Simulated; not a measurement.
# PtSe2 (model structure) sheet: optical absorption

Aim: how much light one layer of PtSe2 (model structure) absorbs, and at which energies. The structure is a model built here, which may or may not match a known phase.

Method: DFT, PBE, plane-wave PAW, default files, scalar-relativistic, independent-particle optical response without local fields.

### 1. Set-up

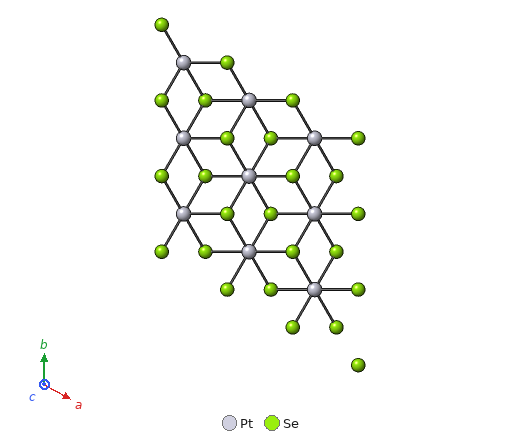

The cell as given, from above (platinum light grey, selenium green). 3×3×1 cells are drawn. Bonds to atoms that aren't drawn are left out. Some periodic images of atoms are drawn too.

The cell holds 3 atoms: 1 Pt and 2 Se. Cell: a = 3.695 Å, b = 3.695 Å, c = 28.592 Å, α = 90.0°, β = 90.0°, γ = 120.0°. All Te replaced by Se in a single layer of Te2Pt. Vacuum lies along c. The height across the vacuum is the one that the program set for its solve, not the one typed.

### 2. Relaxation

Spectra hang on bond lengths, so the cell is first brought to its minimum.

This step: DFT, PBE, plane-wave PAW, default files, scalar-relativistic, relaxation.

The input, input.yaml:

```yaml
crystal:
  lattice:
    - [3.69465049, 0.0, 0.0]
    - [-1.84732524, 3.19966118, 0.0]
    - [0.0, 0.0, 18.6005]
  atoms:
    - { symbol: Pt, position: [0.33333333, 0.66666667, 0.5] }
    - { symbol: Se, position: [0.0, 0.0, 0.56440672] }
    - { symbol: Se, position: [0.66666667, 0.33333333, 0.43559328] }
  periodic: [true, true, false]
kpoints:
  mp_grid: { grid: [8, 8, 1] }
scf:
  occupations: { method: fermi_dirac, width: 0.05 }
hamiltonian:
  xc: pbe
  pseudopotentials: { kind: paw }
output:
  forces: true
  stress: true
relax:
  f_tol: 0.02
  max_steps: 50
  cell: {}
```

The run is started by

```
dft run input.yaml --threads 4 --pin off --max-ram 8192MiB --backend cpu --events-out ev --progress --plain --runs-dir out
```

Numbers of over 12 decimals in the logs are rounded to 6 here.

The program printed:

```text
Warning: crystal.periodic: the lattice vector that does not repeat stood 0.000° off the slab's normal, 18.601 Å along it as the deck builds it. The run solves the slab on a vector along the normal, 28.592 Å long, with every atom where it was (on the deck's vector they left 16.20 Å outside them, and the widest stretch free of ions among them is 1.20 Å). A fractional position that the run reports is one of the run's ce [...]
crystal.periodic: the lattice vector that does not repeat stood 0.000° off the slab's normal, 18.601 Å along it as the deck builds it. The run solves the slab on a vector along the normal, 28.592 Å long, with every atom where it was (on the deck's vector they left 16.20 Å outside them, and the widest stretch free of ions among them is 1.20 Å). A fractional position that the run reports is one of the run's cell, which [...]
Engine: dft, x86_64-unknown-linux-gnu
Pseudopotentials: kind: paw
Pseudopotential: Pt, paw, valence charge 18, recommended cutoff 420 eV (normal), Pt.paw
Pseudopotential: Se, paw, valence charge 16, recommended cutoff 420 eV (normal), Se.paw
Functional definition: PBE
  parameter kappa = 0.804
  parameter beta = 0.066725
  exchange = pbe_x(kappa = kappa, mu = beta*pi^2/3)
  correlation = pbe_c(beta = beta)
Crystal: 3 atoms, lattice volume = 338.004 Å³
Basis set: ecut = 420 eV, 6611 PW (Γ), exchange–correlation on 50×50×384 points (8 copies of the dense FFT grid, shifted against one another)
Bands: 30, of which v1, the nominal top of the filled ones, is band 25 counted from 1 (24 counted from 0)
Symmetry: 12 space group operations
Space group: P-3m1 (ITA 164), of the structure as read, at distance tolerance 7.0e-5 Å
k-points: 10 of 64
Non-local potential: Pt, projectors of the file, l = 0: 3, l = 1: 2, l = 2: 2, l = 3: 1
Non-local potential: Se, projectors of the file, l = 0: 2, l = 1: 2, l = 2: 3, l = 3: 1
PAW form: soft (Blöchl's): semilocal exchange-correlation on the pseudo side does not see the compensation charge
PAW one-centre angular grid: Pt, 590 points (default); XC on 64 Gauss nodes
PAW one-centre angular grid: Se, 590 points (default); XC on 64 Gauss nodes
Initial density: superposition of atomic densities (neutral atoms: chi_scale 0, normalization atom), corrected by the library's trained network
Initial wavefunctions: pseudopotential atomic-orbital guess
Functional: x = pbe(κ = 0.804, μ = 0.219515), c = pbe(β = 0.066725)
SCF iter   1: F=—  HF=-23462.107992 eV  |F-HF|=—  |Δ(HF+E_count)|=         —  Δρ=1.46e-3  dr2=6.50e-3  ethr=1.77e-3  ⟨swp⟩=13.0  Hψ=1893  notcnv=0
preconditioner: auto → Resta (q_TF=auto, 1.984 Å⁻¹)  ε∞=1.9  [insulator: Δε(μ)=1.400 eV  Ē_g=9.879 eV  σ=0.050 eV  W_gap=1.00  n_scr=36 (ndim 8)  ℏωp=9.5 eV  f_vac=0.790  D(μ)=0.00/eV (n_scr^D=0)  ε∞_Penn≈1.9  vacuum switching on, ρ_ref=7.1e-3 e/Å³]
SCF iter   2: F=—  HF=-23462.099583 eV  |F-HF|=—  |Δ(HF+E_count)|=   8.41e-3  Δρ=7.35e-4  dr2=2.59e-3  ethr=1.30e-5  ⟨swp⟩=4.0  Hψ=899  notcnv=0  defer=4
SCF iter   3: F=—  HF=-23462.099441 eV  |F-HF|=—  |Δ(HF+E_count)|=   1.43e-4  Δρ=4.67e-4  dr2=8.87e-4  ethr=5.18e-6  ⟨swp⟩=3.0  Hψ=490  notcnv=0  defer=4
SCF iter   4: F=—  HF=-23462.099387 eV  |F-HF|=—  |Δ(HF+E_count)|=   5.43e-5  Δρ=8.74e-5  dr2=1.62e-5  ethr=1.77e-6  ⟨swp⟩=3.0  Hψ=507  notcnv=0  defer=4
SCF iter   5: F=—  HF=-23462.099558 eV  |F-HF|=—  |Δ(HF+E_count)|=   1.72e-4  Δρ=2.27e-5  dr2=1.11e-6  ethr=3.23e-8  ⟨swp⟩=4.0  Hψ=779  notcnv=0  defer=4
SCF iter   6: F=-23462.099560 eV  HF=-23462.099560 eV  |F-HF|=1.39e-7  |Δ(HF+E_count)|=   1.70e-6  Δρ=6.27e-6  dr2=7.96e-8  ethr=2.00e-10  ⟨swp⟩=6.3  Hψ=1636  notcnv=0
SCF 1 converged in 6 iterations: F = -23462.099560 eV  dr2 = 7.96e-8
  greatest PAW one-centre occupation: 1.000 electrons in one spin orbital (limit 2), on the Pt atom at site 0 (counted from 0), in its partial waves of l = 0
relax step   1: F+E_penalty+E_count = -23462.09956023 eV  Δ(F+E_penalty+E_count) = +0.000e0 eV  max|allowed force component| = 1.826e0 eV/Å  Δτ_max = 0.0000 Å  P = +6.949 N/m  Ω = 338.004 Å³  fix = [c, alpha, beta]  reactions: c +0.000 N/m  (6 SCF iters, dr2 threshold 1.00e-7 eV, accepted)
Crystal: 3 atoms, lattice volume = 343.359 Å³
Basis set: ecut = 420 eV, 6767 PW (Γ), exchange–correlation on 50×50×384 points (8 copies of the dense FFT grid, shifted against one another)
Initial density: handed on by an earlier stage of this run
Initial wavefunctions: those handed on with the density
iter 1 solved again at ethr=1.51e-4 eV; its pass at ethr=3.10e-3 eV (dr2=7.55e-2 eV) is discarded
SCF iter   1: F=—  HF=-23462.310285 eV  |F-HF|=—  |Δ(HF+E_count)|=         —  Δρ=5.66e-3  dr2=7.70e-2  ethr=1.51e-4  ⟨swp⟩=2.2  Hψ=2038  notcnv=0
preconditioner: auto → Resta (q_TF=auto, 1.979 Å⁻¹)  ε∞=2.1  [insulator: Δε(μ)=1.197 eV  Ē_g=9.100 eV  σ=0.050 eV  W_gap=1.00  n_scr=36 (ndim 8)  ℏωp=9.4 eV  f_vac=0.776  D(μ)=0.00/eV (n_scr^D=0)  ε∞_Penn≈2.1  vacuum switching on, ρ_ref=6.0e-3 e/Å³]
SCF iter   2: F=—  HF=-23462.302833 eV  |F-HF|=—  |Δ(HF+E_count)|=   7.45e-3  Δρ=3.38e-3  dr2=3.64e-2  ethr=1.51e-4  ⟨swp⟩=3.4  Hψ=610  notcnv=0
SCF iter   3: F=—  HF=-23462.301220 eV  |F-HF|=—  |Δ(HF+E_count)|=   1.61e-3  Δρ=1.98e-3  dr2=1.62e-2  ethr=7.29e-5  ⟨swp⟩=2.8  Hψ=506  notcnv=0  defer=2
SCF iter   4: F=—  HF=-23462.299537 eV  |F-HF|=—  |Δ(HF+E_count)|=   1.68e-3  Δρ=3.84e-4  dr2=4.08e-4  ethr=3.24e-5  ⟨swp⟩=2.8  Hψ=506  notcnv=0  defer=2
SCF iter   5: F=—  HF=-23462.299579 eV  |F-HF|=—  |Δ(HF+E_count)|=   4.20e-5  Δρ=9.83e-5  dr2=3.42e-5  ethr=8.17e-7  ⟨swp⟩=3.3  Hψ=556  notcnv=0  defer=2
SCF iter   6: F=—  HF=-23462.299693 eV  |F-HF|=—  |Δ(HF+E_count)|=   1.14e-4  Δρ=2.00e-5  dr2=2.03e-6  ethr=6.85e-8  ⟨swp⟩=3.1  Hψ=496  notcnv=0  defer=2
SCF iter   7: F=-23462.299694 eV  HF=-23462.299694 eV  |F-HF|=1.15e-7  |Δ(HF+E_count)|=   9.07e-7  Δρ=6.71e-6  dr2=1.59e-7  ethr=6.00e-10  ⟨swp⟩=7.5  Hψ=1400  notcnv=0
SCF 2 converged in 7 iterations: F = -23462.299694 eV  dr2 = 1.59e-7
relax step   2: F+E_penalty+E_count = -23462.29969391 eV  Δ(F+E_penalty+E_count) = -2.001e-1 eV  max|allowed force component| = 7.758e-1 eV/Å  Δτ_max = 0.1965 Å  P = -1.485 N/m  Ω = 343.359 Å³  energy of the carried Pulay correction = -2.093e-4 eV  fix = [c, alpha, beta]  reactions: c -0.000 N/m  (7 SCF iters, dr2 threshold 3.00e-7 eV, accepted)
Crystal: 3 atoms, lattice volume = 347.671 Å³
Basis set: ecut = 420 eV, 6815 PW (Γ), exchange–correlation on 50×50×384 points (8 copies of the dense FFT grid, shifted against one another)
iter 1 solved again at ethr=1.87e-5 eV; its pass at ethr=3.10e-3 eV (dr2=9.34e-3 eV) is discarded
SCF iter   1: F=—  HF=-23462.360440 eV  |F-HF|=—  |Δ(HF+E_count)|=         —  Δρ=2.21e-3  dr2=7.99e-3  ethr=1.87e-5  ⟨swp⟩=3.0  Hψ=1894  notcnv=0
preconditioner: auto → Resta (q_TF=auto, 1.975 Å⁻¹)  ε∞=2.0  [insulator: Δε(μ)=1.383 eV  Ē_g=9.247 eV  σ=0.050 eV  W_gap=1.00  n_scr=34 (ndim 8)  ℏωp=9.3 eV  f_vac=0.783  D(μ)=0.00/eV (n_scr^D=0)  ε∞_Penn≈2.0  vacuum switching on, ρ_ref=6.2e-3 e/Å³]
SCF iter   2: F=—  HF=-23462.359239 eV  |F-HF|=—  |Δ(HF+E_count)|=   1.20e-3  Δρ=1.07e-3  dr2=1.60e-3  ethr=1.60e-5  ⟨swp⟩=2.3  Hψ=457  notcnv=0
SCF iter   3: F=—  HF=-23462.359282 eV  |F-HF|=—  |Δ(HF+E_count)|=   4.31e-5  Δρ=2.75e-4  dr2=5.12e-4  ethr=3.21e-6  ⟨swp⟩=3.2  Hψ=516  notcnv=0
SCF iter   4: F=—  HF=-23462.359221 eV  |F-HF|=—  |Δ(HF+E_count)|=   6.10e-5  Δρ=1.76e-4  dr2=1.73e-4  ethr=1.02e-6  ⟨swp⟩=3.6  Hψ=602  notcnv=0
SCF iter   5: F=—  HF=-23462.359354 eV  |F-HF|=—  |Δ(HF+E_count)|=   1.33e-4  Δρ=3.61e-5  dr2=4.51e-6  ethr=3.45e-7  ⟨swp⟩=2.6  Hψ=427  notcnv=0
SCF iter   6: F=—  HF=-23462.359355 eV  |F-HF|=—  |Δ(HF+E_count)|=   3.91e-7  Δρ=1.23e-5  dr2=8.88e-7  ethr=9.02e-9  ⟨swp⟩=3.2  Hψ=535  notcnv=0
SCF iter   7: F=-23462.359355 eV  HF=-23462.359355 eV  |F-HF|=7.34e-8  |Δ(HF+E_count)|=   1.32e-7  Δρ=3.47e-6  dr2=8.98e-8  ethr=6.00e-10  ⟨swp⟩=7.0  Hψ=1379  notcnv=0
SCF 3 converged in 7 iterations: F = -23462.359355 eV  dr2 = 8.98e-8
relax step   3: F+E_penalty+E_count = -23462.35935489 eV  Δ(F+E_penalty+E_count) = -5.966e-2 eV  max|allowed force component| = 9.675e-2 eV/Å  Δτ_max = 0.0771 Å  P = -0.245 N/m  Ω = 347.671 Å³  energy of the carried Pulay correction = -3.754e-4 eV  fix = [c, alpha, beta]  reactions: c -0.000 N/m  (7 SCF iters, dr2 threshold 3.00e-7 eV, accepted)
[...]
relax step   4: F+E_penalty+E_count = -23462.36018396 eV  Δ(F+E_penalty+E_count) = -8.291e-4 eV  max|allowed force component| = 4.371e-3 eV/Å  Δτ_max = 0.0097 Å  P = -0.002 N/m  Ω = 347.908 Å³  energy of the carried Pulay correction = -3.845e-4 eV  fix = [c, alpha, beta]  reactions: c -0.000 N/m  (5 SCF iters, dr2 threshold 3.00e-7 eV, accepted)
Basis set: ecut = 420 eV, 6815 PW (Γ), exchange–correlation on 54×54×384 points (8 copies of the dense FFT grid, shifted against one another)
Initial wavefunctions: pseudopotential atomic-orbital guess (no wavefunctions were taken with the density)
iter 1 solved again at ethr=6.17e-7 eV; its pass at ethr=3.10e-3 eV (dr2=3.09e-4 eV) is discarded
SCF iter   1: F=—  HF=-23462.349634 eV  |F-HF|=—  |Δ(HF+E_count)|=         —  Δρ=2.45e-4  dr2=6.56e-6  ethr=6.17e-7  ⟨swp⟩=6.0  Hψ=2953  notcnv=0
preconditioner: auto → Resta (q_TF=auto, 1.975 Å⁻¹)  ε∞=2.0  [insulator: Δε(μ)=1.406 eV  Ē_g=9.251 eV  σ=0.050 eV  W_gap=1.00  n_scr=34 (ndim 8)  ℏωp=9.3 eV  f_vac=0.783  D(μ)=0.00/eV (n_scr^D=0)  ε∞_Penn≈2.0  vacuum switching on, ρ_ref=6.2e-3 e/Å³]
SCF iter   2: F=—  HF=-23462.356438 eV  |F-HF|=—  |Δ(HF+E_count)|=   6.80e-3  Δρ=1.23e-4  dr2=1.30e-6  ethr=1.31e-8  ⟨swp⟩=4.2  Hψ=750  notcnv=0
SCF iter   3: F=—  HF=-23462.359982 eV  |F-HF|=—  |Δ(HF+E_count)|=   3.54e-3  Δρ=3.34e-5  dr2=4.50e-7  ethr=2.60e-9  ⟨swp⟩=4.2  Hψ=646  notcnv=0
SCF iter   4: F=—  HF=-23462.360451 eV  |F-HF|=—  |Δ(HF+E_count)|=   4.69e-4  Δρ=1.26e-5  dr2=6.12e-7  ethr=9.01e-10  ⟨swp⟩=3.6  Hψ=696  notcnv=0
SCF iter   5: F=—  HF=-23462.360511 eV  |F-HF|=—  |Δ(HF+E_count)|=   6.04e-5  Δρ=2.16e-6  dr2=1.27e-8  ethr=9.01e-10  ⟨swp⟩=3.2  Hψ=500  notcnv=0
SCF iter   6: F=—  HF=-23462.360518 eV  |F-HF|=—  |Δ(HF+E_count)|=   6.27e-6  Δρ=5.68e-7  dr2=1.02e-9  ethr=2.55e-11  ⟨swp⟩=3.7  Hψ=551  notcnv=0
SCF iter   7: F=—  HF=-23462.360518 eV  |F-HF|=—  |Δ(HF+E_count)|=   5.79e-7  Δρ=1.35e-7  dr2=1.34e-10  ethr=2.05e-12  ⟨swp⟩=3.4  Hψ=541  notcnv=0
SCF iter   8: F=-23462.360518 eV  HF=-23462.360518 eV  |F-HF|=2.41e-9  |Δ(HF+E_count)|=   2.37e-8  Δρ=4.07e-8  dr2=9.58e-12  ethr=1.00e-12  ⟨swp⟩=8.2  Hψ=1907  notcnv=0
SCF 5 converged in 8 iterations: F = -23462.360518 eV  dr2 = 9.58e-12
relax step   5: F+E_penalty+E_count = -23462.36051818 eV  Δ(F+E_penalty+E_count) = -3.342e-4 eV  max|allowed force component| = 4.211e-3 eV/Å  Δτ_max = 0.0000 Å  P = -0.005 N/m  Ω = 347.908 Å³  fix = [c, alpha, beta]  reactions: c -0.000 N/m  stress off target by 5.10e-3 N/m on what of the cell is left free  SCF on the basis re-selected at this cell (its energy is not comparable with the rows above)  (8 SCF iters)
basis re-selected at this cell: Δ(F+E_penalty+E_count) = -3.342e-4 eV, ΔP = -0.003 N/m vs the last step (what re-selecting the basis moved, of the pressure what is left beyond the Pulay correction that the steps carried, after the strain that the cell walked since its last selection, with what the two solves' SCF thresholds leave and, on support functions, any second-order correction that the steps lacked; it is no measure of the basis error at this ecutwfc). The dense FFT grid was sized anew with the basis: this SCF ran on 27×27×192 points, the steps before it on 25×25×192, so part of this shift can come from that change (see relax.cell in the input reference). [rest of the remark cut]
SCF converged after 8 iterations
Free energy (F): -23462.360518 eV
Harris-Foulkes:  -23462.360518 eV  (|F-HF|=2.41e-9)
Internal energy: -23462.360518 eV  (E = F + TS)
E sigma→0 (E₀):  -23462.360518 eV
Entropy (-TS):   -0.000000 eV (-0.000 meV/atom)
Fermi energy:    -5.012548 eV
--- Per-component energies (eV) ---
  E_band       = -1846.502934
  E_kinetic    = 872.319401
  E_local      = -115048.858389  (includes V_loc(G=0)·N_el)
  E_nonlocal   = -990.865870
  E_hartree    = 56836.017676
  E_xc         = -469.370654
  E_vxc        = -498.061318  (∫ρ·V_xc dr)
  E_paw        = -13277.743665  (= ΣΔE_a)
  E_vpaw       = 146.928766  (= ΣTr[D̂ρ^β])
  E_aug_tail   = -0.001001  (compensation charges beyond the density's cutoff)
  E_ewald      = 48616.141985
  E_smearing   = -0.000000  (= −TS)
  E_closure    = 0.000000  (closes the sum)
  Σ components = -23462.360518   (vs F -23462.360518, Δ=0.00e0)
--- Forces (eV/Å), atoms counted from 1 ---
  atom   1  Pt    -0.00000000    -0.00000000     0.00000000
  atom   2  Se    -0.00000000    -0.00000000     0.00421126
  atom   3  Se     0.00000000     0.00000000    -0.00421126
  max |Σ_I F_I| component: 6.94e-18 eV/Å
--- 2D stress c σ (N/m, compression-positive) ---
       -0.005102      -0.000000      -0.000000
       -0.000000      -0.005102       0.000000
       -0.000000       0.000000      -0.000000
  P = ½ c Tr σ = -0.0051 N/m
--- Relaxed structure (4 steps of the walk, 4 accepted, 1 SCFs on fresh bases) ---
  F+E_penalty+E_count = -23462.36051818 eV   max|allowed force component| = 4.211e-3 eV/Å   (the final SCF, on the basis selected at the relaxed cell)
  cell:  # Å, volume = 347.9076 Å³
    - [3.748387, -2.9287377069968967e-9, 0]
    - [-1.874194, 3.246199, 0]
    - [0, 0, 28.59198878144]
  atoms:
    - { symbol: Pt, position: [0.333333, 0.666667, 0.325275] }
    - { symbol: Se, position: [1.268474513195794e-18, -4.642938958827583e-19, 0.371010] }
    - { symbol: Se, position: [0.666667, 0.333333, 0.279539] }
```

Run time: 6.1 s. Hardware: 4 threads of Intel Xeon Platinum 8559C (Emerald Rapids), shared host; peak memory 0.75 GiB; 19 s of CPU time.

With the open boundary the program solves in a cell lengthened to 28.6 Å along the normal; volumes below are of that cell.

Step by step:

| step | energy less that of the first step (eV) | largest force component (eV/Å) | volume (Å³) |
| --- | --- | --- | --- |
| 1 | 0.0000 | 1.8257 | 338.00 |
| 2 | -0.2001 | 0.7758 | 343.36 |
| 3 | -0.2598 | 0.0968 | 347.67 |
| 4 | -0.2606 | 0.0044 | 347.91 |
| 5* | -0.2610 | 0.0042 | 347.91 |

Relaxation steps marked * repeat the geometry before them on a plane-wave basis chosen anew for their cell, so energy and pressure can jump there.

The run keeps the 12 symmetry operations that it works with, so distortions that break them were not tested.

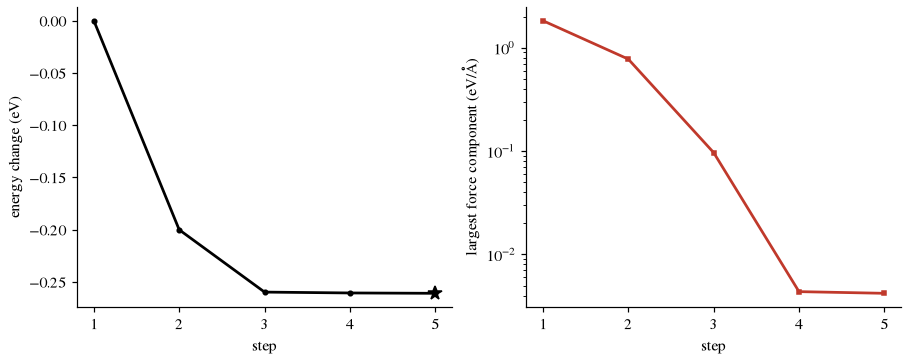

Energy and largest force along the relaxation. Stars mark steps on a basis chosen anew.

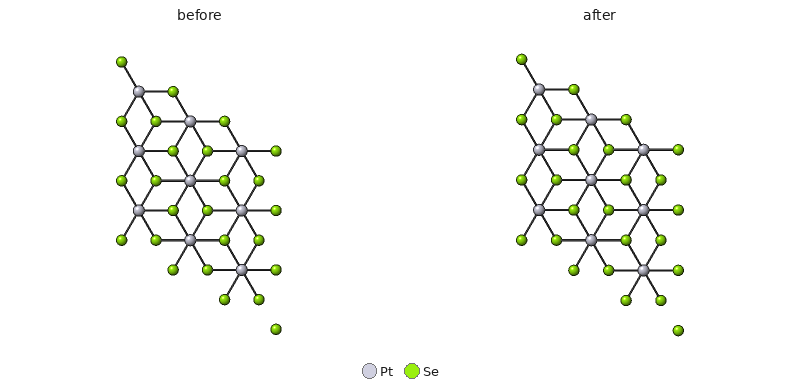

The structure before and after the relaxation, drawn at the same scale. Bonds to atoms that aren't drawn are left out.

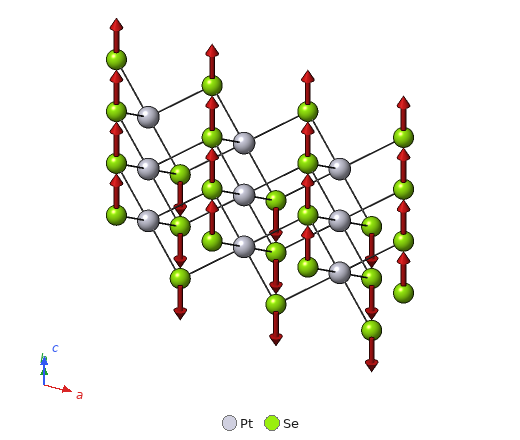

Displacements in the relaxation, exaggerated, measured against the changing cell; the longest in the cell stands for 0.11 Å. Bonds to atoms that aren't drawn are left out. 3×3×1 cells are drawn. Some periodic images of atoms are drawn too.

| cell as run | before | after | change |
| --- | --- | --- | --- |
| a (Å) | 3.695 | 3.748 | +1.5 % |
| b (Å) | 3.695 | 3.748 | +1.5 % |

The atoms that moved most (Å, along periodic axes as changes of fractional coordinates times the final cell, across vacuum about the mean position):

| atom | dx | dy | dz | length |
| --- | --- | --- | --- | --- |
| Se2 | 0.000 | 0.000 | 0.110 | 0.110 |
| Se3 | 0.000 | 0.000 | -0.110 | 0.110 |

The relaxed structure:

```
Pt Se
1.0
     3.74839    0.00000    0.00000
    -1.87419    3.24620    0.00000
     0.00000    0.00000   28.59199
Pt Se
1 2
Direct
  0.33333 0.66667 0.32527
  0.00000 0.00000 0.37101
  0.66667 0.33333 0.27954
```

The relaxation ends with a largest force component of 0.0042 eV/Å.

(Continued in part 2 of 2.)

[Logs are printed without paths, hosts, clocks, repeated set-up lines and the standing remarks that a program may print on its own settings, such as how far it seeks lower states.]

[Hosts, paths, dates, database ids (printed as entryN), source tags and the programs' standing remarks are cut or masked in the printed files.]
